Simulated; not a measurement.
## Formation energy and levels of the complex V_C-V_C in C (Fd-3m)

Wanted: the transition levels of a complex in C (Fd-3m), from a cell of 128 host atoms with 2 C taken out.

Program: an electronic-structure code. Level of theory: place-levels on PBEsol runs: charge-transition levels and formation energies with image-charge correction and potential alignment at the atomic sites; PAW set soft_1. Results are calculated unless marked as measured.

Experimental background.

“Enhanced Electron Emission Performance and Air‐Surface Stability in ScO‐Terminated Diamond for Thermionic Energy Converters” (2024, pmc:11600692) quotes from earlier work for C, diamond (bulk crystal): band gap (experimental band gap used as input) 5.47 eV [Literature experimental gap used as input, no source or temperature given; indirect gap …].

This is a report of a sequence of runs, with most program output left out.

## (1) Set-up

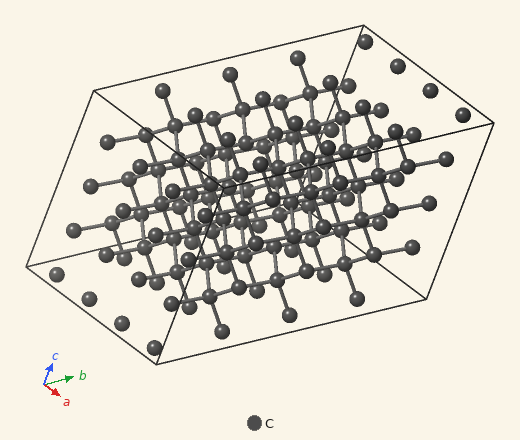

The starting structure, seen slightly off an axis (carbon dark grey). Bonds to atoms that aren't drawn are left out.

The cell holds 126 atoms: 126 C. Its edges and angles: a = 10.052 Å, b = 10.052 Å, c = 10.052 Å, α = 60.0°, β = 60.0°, γ = 60.0°. It derives from C (space group Fd-3m). Nearest the centre at fractional (0.406, 0.531, 0.531): C53 at 1.94 Å, C84 at 1.94 Å, C83 at 1.94 Å, C54 at 1.94 Å, C77 at 1.94 Å, C60 at 1.94 Å, C55 at 2.63 Å, C76 at 2.63 Å.

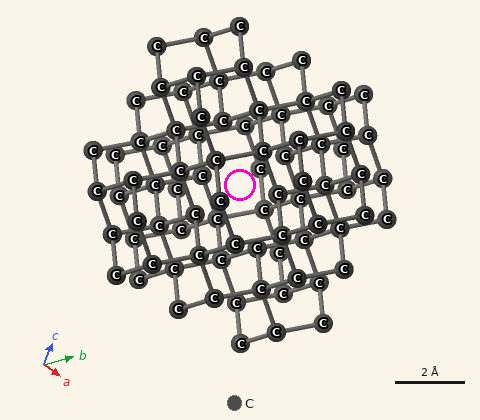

The atoms within 5 Å of the centre. A ring marks the centre wherever it is empty.

Screening for the image-charge correction: ε∞ = 5.87, ε0 = 5.87, from a response run on this crystal (DFPT, PBEsol) at that run's own cell.

The cell's shortest repeat is 10.1 Å.

## (2) Charge states

Levels follow from differences of total energies between charge states, each relaxed by itself.

Each atom starts 0.05 Å or so off its site in a random direction: a symmetric start keeps its symmetry, and would miss off-centre moves and Jahn–Teller distortions. Forces are taken at one point at (¼, ¼, ¼). The cell holds 2 electrons more than the neutral one, with a uniform background that keeps it neutral on the whole.

The sampling was tested on the host first: at the k-points planned (1x1x1 shifted 0.25 0.25 0.25) its energy lies 0.034 eV an atom from the dense-mesh value, so the final energies take a denser sampling.

One state's input; the others differ in charge, spin, start and seed, and in occupations where the table says so.

qm2.relax/input.yaml reads:

```yaml
crystal:
  lattice:
    - [0.0, 7.10752372, 7.10752372]
    - [7.10752372, 0.0, 7.10752372]
    - [7.10752372, 7.10752372, 0.0]
  atoms:
    - { symbol: C, position: [0.0, 0.0, 0.0] }
    - { symbol: C, position: [0.0625, 0.0625, 0.0625] }
[... 43 atom lines left out ...]
    - { symbol: C, position: [0.3125, 0.3125, 0.5625] }
[... 1 atom line left out ...]
    - { symbol: C, position: [0.3125, 0.3125, 0.8125] }
[... 3 atom lines left out ...]
    - { symbol: C, position: [0.3125, 0.5625, 0.3125] }
    - { symbol: C, position: [0.25, 0.5, 0.5] }
    - { symbol: C, position: [0.25, 0.5, 0.75] }
    - { symbol: C, position: [0.3125, 0.5625, 0.8125] }
[... 3 atom lines left out ...]
    - { symbol: C, position: [0.3125, 0.8125, 0.3125] }
    - { symbol: C, position: [0.25, 0.75, 0.5] }
    - { symbol: C, position: [0.3125, 0.8125, 0.5625] }
[... 14 atom lines left out ...]
    - { symbol: C, position: [0.5, 0.25, 0.5] }
    - { symbol: C, position: [0.5625, 0.3125, 0.5625] }
    - { symbol: C, position: [0.5, 0.25, 0.75] }
    - { symbol: C, position: [0.5625, 0.3125, 0.8125] }
[... 2 atom lines left out ...]
    - { symbol: C, position: [0.5, 0.5, 0.25] }
    - { symbol: C, position: [0.5625, 0.5625, 0.3125] }
    - { symbol: C, position: [0.5625, 0.5625, 0.5625] }
    - { symbol: C, position: [0.5, 0.5, 0.75] }
[... 3 atom lines left out ...]
    - { symbol: C, position: [0.5, 0.75, 0.25] }
    - { symbol: C, position: [0.5625, 0.8125, 0.3125] }
    - { symbol: C, position: [0.5, 0.75, 0.5] }
[... 34 atom lines left out ...]
    - { symbol: C, position: [0.8125, 0.8125, 0.8125] }
  host:
    repeats: [4, 4, 4]
    atoms:
      - { symbol: C, position: [0.0, 0.0, 0.0] }
      - { symbol: C, position: [0.25, 0.25, 0.25] }
total_charge: -2
basis:
  ecutwfc: 420
  xc_grid: 2
hamiltonian:
  xc: pbesol
  pseudopotentials: { kind: paw, paw: { folder: soft_1 }, xc_functional: pbe }
kpoints:
  mp_grid: { grid: [1, 1, 1], shift: [0.25, 0.25, 0.25] }
scf:
  occupations: { method: fixed }
  max_iter: 80
output:
  forces: true
  charged_corrections:
    epsilon: 5.87
    static_epsilon: 5.87
    defect_position: [0.40625, 0.53125, 0.53125]
relax:
  f_tol: 0.02
  max_steps: 80
  random_displacement: { amplitude: 0.05, seed: 7014 }
checkpoint:
  write: "../qm2.relax.run"
  compress: false
  write_wavefunctions: true
  write_every: 100000
```

The run is started by

```console
$ dft run input.yaml --threads 4 --pin off --max-ram 15073MiB --backend cpu --events-out ev --progress --plain --runs-dir out
```

The relaxed structure is kept and the sampling changed to a 2×2×2 shifted mesh.

The run of this state that the levels use, under PBEsol:

qm2.point/input.yaml reads:

```yaml
crystal:
  checkpoint: "../qm2.relax.run"
  host: checkpoint
total_charge: -2
basis:
  ecutwfc: 420
  xc_grid: 2
hamiltonian:
  xc: pbesol
  pseudopotentials: { kind: paw, paw: { folder: soft_1 }, xc_functional: pbe }
kpoints:
  mp_grid: { grid: [2, 2, 2], shift: [0.5, 0.5, 0.5] }
scf:
  occupations: { method: fermi_dirac, width: 0.01 }
  max_iter: 80
output:
  forces: true
  eigenvalues: true
  charged_corrections:
    epsilon: 5.87
    static_epsilon: 5.87
    defect_position: [0.40625, 0.53125, 0.53125]
  eigenstates: { localisation: true }
  populations: true
checkpoint:
  read: "../qm2.relax.run"
  write: "../qm2.point.run"
  compress: false
  write_wavefunctions: false
  write_every: 100000
```

Relaxations under PBEsol at one point at (¼, ¼, ¼); times on 4 threads of Arm Neoverse V2, shared host:

```
charge  moment (μB)  occupations    outcome  steps  largest displacement against the far atoms (Å)     time
    −2            0        fixed  converged      6                                            0.08     94 s
    −2            2        fixed  converged      8                                            0.10  8.7 min
    −1            1        fixed  converged      7                                            0.10  6.8 min
     0            0        fixed  converged     11                                            0.11  3.4 min
     0            2        fixed  converged      6                                            0.09  4.1 min
    +1            1        fixed  converged      6                                            0.12  4.8 min
    +2            0        fixed  converged      7                                            0.12     93 s
    +2            2        fixed  converged      7                                            0.12  4.9 min
```

Single points under PBEsol at a 2×2×2 shifted mesh; times on 4 threads of Arm Neoverse V2, shared host:

```
charge  moment (μB)  occupations    outcome     time
    −2            0  fermi-dirac  converged  1.9 min
    −2            2  fermi-dirac  converged  2.3 min
    −1            1  fermi-dirac  converged  5.7 min
     0            0  fermi-dirac  converged  2.1 min
     0            2  fermi-dirac  converged    5 min
    +1            1  fermi-dirac  converged  2.4 min
    +2            0  fermi-dirac  converged  1.9 min
    +2            2  fermi-dirac  converged  5.6 min
```

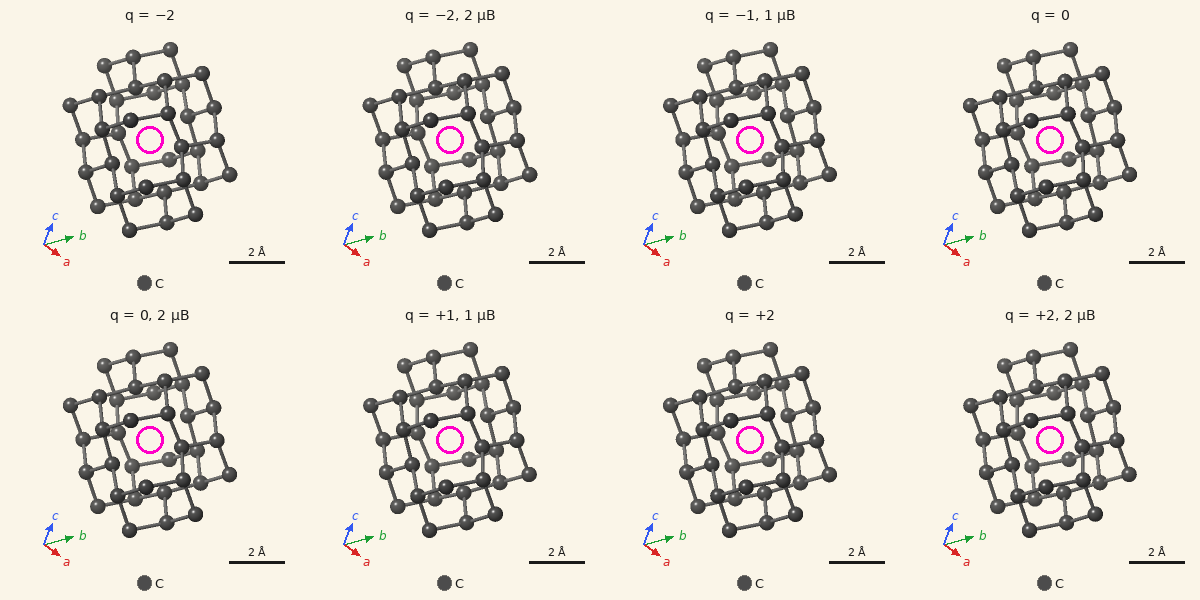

The structures near the centre after relaxation with PBEsol, by charge. A ring marks the centre wherever it is empty.

Distances (Å) from the ideal centre to the nearest atoms after relaxation with PBEsol:

```
charge  moment (μB)      1.      2.      3.      4.      5.      6.
    −2            0  C 1.99  C 1.99  C 2.00  C 2.00  C 2.01  C 2.01
    −2            2  C 2.00  C 2.00  C 2.00  C 2.00  C 2.03  C 2.03
    −1            1  C 2.00  C 2.00  C 2.01  C 2.01  C 2.02  C 2.03
     0            0  C 1.99  C 2.00  C 2.02  C 2.02  C 2.03  C 2.03
     0            2  C 2.02  C 2.02  C 2.02  C 2.02  C 2.02  C 2.03
    +1            1  C 2.02  C 2.02  C 2.03  C 2.03  C 2.05  C 2.05
    +2            0  C 2.05  C 2.05  C 2.05  C 2.05  C 2.05  C 2.06
    +2            2  C 2.03  C 2.03  C 2.03  C 2.03  C 2.04  C 2.05
```

## (3) place-levels, PBEsol

A charged cell interacts with its images and the background, and its potential has another zero than the host's. place-levels removes the first by a point-charge model, screened by the static dielectric constant since the ions have relaxed around the charge, and the second by comparing potentials at atoms far from the defect.

The host is a run of the defect-free crystal in the same cutoffs, grids and k-points, so that basis and sampling errors cancel in part in the differences. The host is run in a cell of 2 atoms on a matching mesh. Its band edges are searched through the zone by a band path, so the gap is smaller than, or equal to, that on the mesh. Chemical potentials are energies per atom of C (diamond), run with the same functional and cutoff. Carbon is taken as diamond, which semilocal functionals can put about 0.1 eV an atom over graphite.

levels.point.yaml reads:

```yaml
host:
  run: host.point.run
states: [qm2.point.run, qm2_M2.point.run, qm1_M1.point.run, q0.point.run, q0_M2.point.run, qp1_M1.point.run, qp2.point.run, qp2_M2.point.run]
geometry_from:
  qm2.point.run: qm2.relax.run
  qm2_M2.point.run: qm2_M2.relax.run
  qm1_M1.point.run: qm1_M1.relax.run
  q0.point.run: q0.relax.run
  q0_M2.point.run: q0_M2.relax.run
  qp1_M1.point.run: qp1_M1.relax.run
  qp2.point.run: qp2.relax.run
  qp2_M2.point.run: qp2_M2.relax.run
  host.point.run: host.relax.run
chemical_potentials:
  C:
    energy: -246.668769
    dataset: "<sha256 of the dataset>"
epsilon: 5.87
static_epsilon: 5.87
vertical:
  - { from: qm2.point.run, to: qm2.point_neutral.run }
  - { from: qm2_M2.point.run, to: qm2_M2.point_neutral.run }
  - { from: qm1_M1.point.run, to: qm1_M1.point_neutral.run }
  - { from: qp1_M1.point.run, to: qp1_M1.point_neutral.run }
  - { from: qp2.point.run, to: qp2.point_neutral.run }
  - { from: qp2_M2.point.run, to: qp2_M2.point_neutral.run }
```

The run is started by

```console
$ dft place-levels levels.point.yaml -- --threads 4 --pin off --max-ram 15073MiB
```

Run time: 1.2 s. Hardware: 4 threads of Arm Neoverse V2, shared host.

Levels between the charges placed, in eV above the valence top:

```
        gap (eV)  (+2/+1)  (+1/0)  (0/−1)  (−1/−2)
PBEsol      4.02     0.00    0.68    1.83     2.98
```

Corrections by state:

```
charge  moment (μB)  image terms and alignment (eV)  band filling (eV)  ε used  over the lowest of its charge, as the program ranks them, band filling apart (eV)
    +2          0.0                           0.581             -0.273    5.87                                                                              0.000
    +1          1.0                          -0.035                  -    5.87                                                                              0.000
     0          2.0                           0.000                  -       -                                                                              0.000
    −1          1.0                           0.711                  -    5.87                                                                              0.000
    −2          0.0                           2.123                  -    5.87                                                                              0.000
    +2          2.0                           0.459                  -    5.87                                                                              0.960
     0          0.0                           0.000                  -       -                                                                              0.138
    −2          2.0                           2.114                  -    5.87                                                                              0.117
```

The charged structures listed were also run neutral, and place-levels reads from each pair, by the potential or the spins, how wide the charge is by which they differ; that can be the carrier of either run.

```
charge  rms radius (Å)  spread where it is widest against the cell (Å)  wide from (Å)  reading
    +2             2.7                                            1.64           1.42     wide
    +1             2.6                                            1.56           1.42     wide
    −1             2.5                                            1.55           1.42     wide
    −2             2.5                                            1.47           1.42     wide
```

The neutral runs of these pairs need not share the spin of the lowest neutral state, and very wide values only mean spread over the cell.

From the program's caveats on the states, each cut to its opening words:

- charge +2, +1 (1 μB), −1 (1 μB), −2 (2 μB): it parts from the run at its places by a charge that spreads by about 1.6 Å along one vector (1.4 Å or more is wide), by its potential at epsilon 5.87, taken [...]
- charge +2: a band-filling correction moves a carrier to the host's band edge, which changes its energy by -0.273 eV
- charge −1 (1 μB): its moments are held at its close (magnetization.spin_locking), by a field of 0.044 eV a Bohr magneton, and its energy and levels are of the state that this [...]
- charge −2: it parts from the run at its places by a charge that spreads by about 1.5 Å along one vector (1.4 Å or more is wide), by its potential at epsilon 5.87, taken [...]
- charge +2 (2 μB): it parts from the run at its places by a charge that spreads by about 2 Å along one vector (1.4 Å or more is wide), by its potential at epsilon 5.87, taken for [...]
- charge +2 (2 μB): its moments are held at its close (magnetization.spin_locking), by a field of 0.567 eV a Bohr magneton, and its energy and levels are of the state that this [...]

Chemical potentials of the elements' reference phases, run alike. Formation energies (elemental references), with the Fermi level at the valence top and at the conduction bottom (gap 4.02 eV):

```
charge  at valence top (eV)  at conduction bottom (eV)  correction included (eV)
    +2                 8.67                      16.71                      0.31
    +1                 8.67                      12.69                     -0.03
     0                 9.35                       9.35                      0.00
    −1                11.18                       7.16                      0.71
    −2                14.16                       6.12                      2.12
```

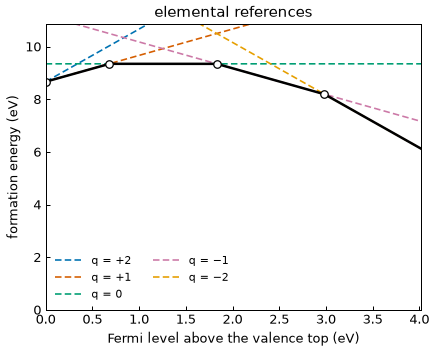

Formation energy against Fermi level; the thick line follows the lowest charge state and circles mark the transition levels.

Charge transition levels, in eV, zero at the valence-band top of the host:

```
         conduction bottom  valence top
V_C-V_C               4.02         0.00
```

```
           level  energy (eV)
V_C-V_C  (+2/+1)         0.00
V_C-V_C   (+1/0)         0.68
V_C-V_C   (0/−1)         1.83
V_C-V_C  (−1/−2)         2.98
```

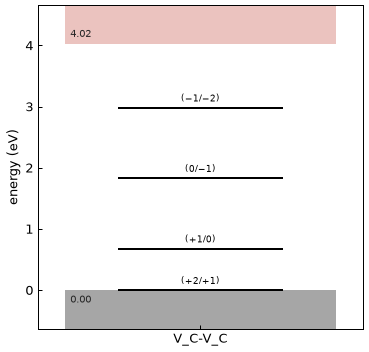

Charge transition levels. Shaded: valence and conduction bands.

## (4) The same at the relaxations' own k-points

The relaxations' own energies give the levels at their sampling, for comparison.

levels.relax_mesh.yaml reads:

```yaml
host:
  run: host.relax.run
states: [qm2.relax.run, qm2_M2.relax.run, qm1_M1.relax.run, q0.relax.run, q0_M2.relax.run, qp1_M1.relax.run, qp2.relax.run, qp2_M2.relax.run]
chemical_potentials:
  C:
    energy: -246.668769
    dataset: "<sha256 of the dataset>"
```

The run is started by

```console
$ dft place-levels levels.relax_mesh.yaml -- --threads 4 --pin off --max-ram 15073MiB
```

The job ended after 0.35 s (4 threads).

Levels between neighbouring charges, in eV above the valence top:

```
                        gap (eV)  (+2/+1)  (+1/0)  (0/−1)  (−1/−2)
one point at (¼, ¼, ¼)      4.01    -0.03    0.70    1.84     2.93
  a 2×2×2 shifted mesh      4.02     0.00    0.68    1.83     2.98
```

Going from one point at (¼, ¼, ¼) to a 2×2×2 shifted mesh moves the levels that carry no band-filling term by up to 0.05 eV and formation energies against the elements by up to 0.86 eV; band-filling terms, which differ between samplings, are in these energies.

## (5) What came out

```yaml
gap_of_the_host: 4.02 eV (PBEsol)
level_plus_2_plus_1: 0.00 eV above the valence top (-0.27 eV above the valence top without the band-filling term)
level_plus_1_over_0: 0.68 eV above the valence top
level_0_minus_1: 1.83 eV above the valence top
level_minus_1_minus_2: 2.98 eV above the valence top
lowest_of_the_charges_placed_just_above_the_valence_top_0p02_ev: +1
lowest_of_the_charges_placed_just_below_the_conduction_bottom_0p02_ev: −2
lowest_formation_energy_at_mid_gap_of_the_charges_run_elemental_references: 9.17 eV
```

Of the charges placed (−2, −1, 0, +1 and +2), the lowest changes at 0.68 eV (+1/0), 1.83 eV (0/−1) and 2.98 eV (−1/−2) above the valence top, in a gap of 4.02 eV. (−1/−2) lies nearer to a band edge than the share of the finite-size correction in it (1.41 eV), and that correction holds for a localised charge alone. Charges below −2 were not placed, so these runs say nothing of levels that involve them. States placed: +2 at 0 μB and 2 μB; +1 at 1 μB; 0 at 2 μB and 0 μB; −1 at 1 μB; −2 at 0 μB and 2 μB. Other spin states or structures, where not listed, weren't placed. The program finds carriers beyond a band edge of the host and adds a band-filling term at charge +2 (-0.27 eV); steps to such a charge show no bound level, and a defect level inside a band would be read the same way. Corrections reach 2.1 eV, so the cell is small for these charges and their levels are rough. Going from one point at (¼, ¼, ¼) to a 2×2×2 shifted mesh moves the levels that carry no band-filling term by up to 0.05 eV and formation energies against the elements by up to 0.86 eV; band-filling terms, which differ between samplings, are in these energies. Keep in mind: PBEsol makes the gap too small and tends to spread out bound carriers; force components of up to 0.60 eV/Å remain in a run at the final settings.

Computed beside measured:

| quantity | measured | PBEsol |
| --- | --- | --- |
| band gap (least gap of the host) (eV) | 5.47 | 4.02 (-1.45 eV) |

Measured values from pmc:11600692 (2024).

How well it matches: The band gap is off by -1.45 eV: a clear miss. Local and semilocal functionals usually give gaps below the measured ones. Zero-point and thermal motion shift the measured gap.

[Logs are printed without paths, hosts, clocks, repeated set-up lines and the standing remarks that a program may print on its own settings, such as how far it seeks lower states.]

[Hosts, paths, dates, database ids (printed as entryN), source tags and the programs' standing remarks are cut or masked in the printed files.]

[Where a table of states has a column of steps, it counts the stored structures, which are thinned; the runs took as many ionic steps or more.]

[A defect's name tells the site on which it was built; relaxed atoms can leave that site.]

[For some hosts the program warned that the k-mesh of the response run may be too coarse for force constants and the static dielectric constant; such warnings are not shown here.]
